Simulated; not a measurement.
# ZrS2: single-point calculation (part 1 of 3)

ZrS2 (slab, 18 atoms in the cell), computed with DFT, PBE, plane waves, PAW, no spin polarisation.

The structure derives from an entry of the Crystallography Open Database. Figures and captions count atoms from 1; the log counts them from 0 in places.

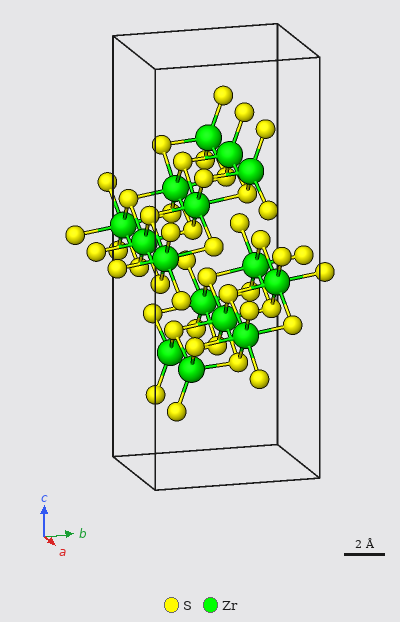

*The structure (ball-and-stick view of the 2 × 1 repeat of the cell, with the vacuum cut short, seen slightly off an axis; bonded neighbours outside the cell are drawn too). An atom can appear more than once, as a periodic image.*

Near neighbours in the periodic cell (some may lie outside the picture): S has 1 Zr at 2.26 Å; Zr has 4 S at 2.26 to 2.46 Å; S has 3 Zr at 2.46 to 2.68 Å; Zr has 6 S at 2.48 to 2.68 Å.

## Results in brief

```json
{"quantity": "outcome", "value": "converged"}
{"quantity": "electrons treated", "value": "144"}
{"quantity": "free energy", "value": "−35951.4980 eV"}
{"quantity": "Fermi energy", "value": "0.765 eV"}
{"quantity": "gap on the k-point mesh", "value": "none (metallic)"}
{"quantity": "largest force (length of the vector)", "value": "0.305 eV/Å"}
{"quantity": "hardware", "value": "2 threads of Arm Neoverse V1, 24 GiB of memory available, shared host"}
{"quantity": "wall time", "value": "1.7 min (CPU time 3.3 min)"}
{"quantity": "peak memory", "value": "1.3 GiB"}
```

## Notes

Settings chosen away from the usual ones: scf.occupations.method set to cold (from gaussian); scf.occupations.width set to 0.01 (from 0.05); scf.mixing.algorithm set to broyden; scf.mixing.beta set to 0.05; hamiltonian.xc set to pbe (from pbesol); basis.ecutwfc removed.

## Input file
```yaml
crystal:
  lattice:
    - [3.6273863795, 0.0, 0.0]
    - [0.0, 8.605664607, 0.0]
    - [0.0, 0.0, 26.4742080855]
  atoms:
    - { symbol: S, position: [0.5, 1.1947547405, 0.2222033485] }
    - { symbol: Zr, position: [0.5, 0.2846110463, 0.3023515706] }
    - { symbol: S, position: [0.5, 0.5698418209, 0.309192619] }
    - { symbol: S, position: [0.0, 0.2415626361, 0.3632934043] }
    - { symbol: Zr, position: [0.0, 0.5499343855, 0.3785928363] }
    - { symbol: S, position: [0.0, 0.8353239136, 0.39192223] }
    - { symbol: S, position: [0.5, 0.5087170108, 0.4440870503] }
    - { symbol: Zr, position: [0.5, 0.8029636741, 0.4603173052] }
    - { symbol: S, position: [0.5, 0.0954508278, 0.4730319422] }
    - { symbol: S, position: [0.0, 0.7701291302, 0.5269720699] }
    - { symbol: Zr, position: [0.0, 0.0626052253, 0.539683248] }
    - { symbol: S, position: [0.0, 0.3568446101, 0.5559194767] }
    - { symbol: S, position: [0.5, 0.0302167793, 0.6080749911] }
    - { symbol: Zr, position: [0.5, 0.3156007884, 0.6214107541] }
    - { symbol: S, position: [0.5, 0.6239913512, 0.6367017279] }
    - { symbol: S, position: [0.0, 0.2957058834, 0.6908098602] }
    - { symbol: Zr, position: [0.0, 0.5809429487, 0.6976435106] }
    - { symbol: S, position: [0.0, 0.6707999824, 0.7777920553] }
kpoints:
  mp_grid: { grid: [7, 3, 1] }
hamiltonian:
  xc: pbe
scf:
  occupations: { method: cold, width: 0.01 }
  mixing: { algorithm: broyden, beta: 0.05 }
output:
  forces: true
  eigenvalues: true
efield:
  axis: 3
  dipole_correction: true
  ramp_width: 0.04
```

Run as:
```bash
dft run input.yaml --threads 2 --pin off --max-ram 5120MiB --backend cpu --events-out ev --progress --plain --runs-dir out
```

## What the program printed
```
Engine: dft, aarch64-unknown-linux-gnu
Pseudopotentials: kind: paw
Pseudopotential: S, paw, valence charge 6, recommended cutoff 420 eV (normal), S.paw
Pseudopotential: Zr, paw, valence charge 12, recommended cutoff 420 eV (normal), Zr.paw
Functional definition: PBE
  parameter kappa = 0.804
  parameter beta = 0.06672455060314922
  exchange = pbe_x(kappa = kappa, mu = beta*pi^2/3)
  correlation = pbe_c(beta = beta)
Crystal: 18 atoms, lattice volume = 826.421 Å³
Basis set: ecut = 420 eV, 16085 PW (Γ), exchange–correlation on 50×120×360 points (8 copies of the dense FFT grid, shifted against one another)
Bands: 90, of which v1, the nominal top of the filled ones, is band 72 counted from 1 (71 counted from 0)
Symmetry: 2 space group operations
Space group: Pm (ITA 6), of the structure as read, at distance tolerance 9.4e-5 Å
k-points: 8 of 21 (time reversal used)
Non-local potential: S, projectors of the file, l = 0: 2, l = 1: 2, l = 2: 2
Non-local potential: Zr, projectors of the file, l = 0: 3, l = 1: 2, l = 2: 2, l = 3: 2
PAW form: soft (Blöchl's): semilocal exchange-correlation on the pseudo side does not see the compensation charge
PAW one-centre angular grid: S, 110 points (default); XC on 64 Gauss nodes
PAW one-centre angular grid: Zr, 590 points (default); XC on 64 Gauss nodes
Initial density: superposition of atomic densities (neutral atoms: chi_scale 0, normalization atom), corrected by the library's trained network
Initial wavefunctions: pseudopotential atomic-orbital guess
Functional: x = pbe(κ = 0.804, μ = 0.2195149727645171), c = pbe(β = 0.06672455060314922)
```
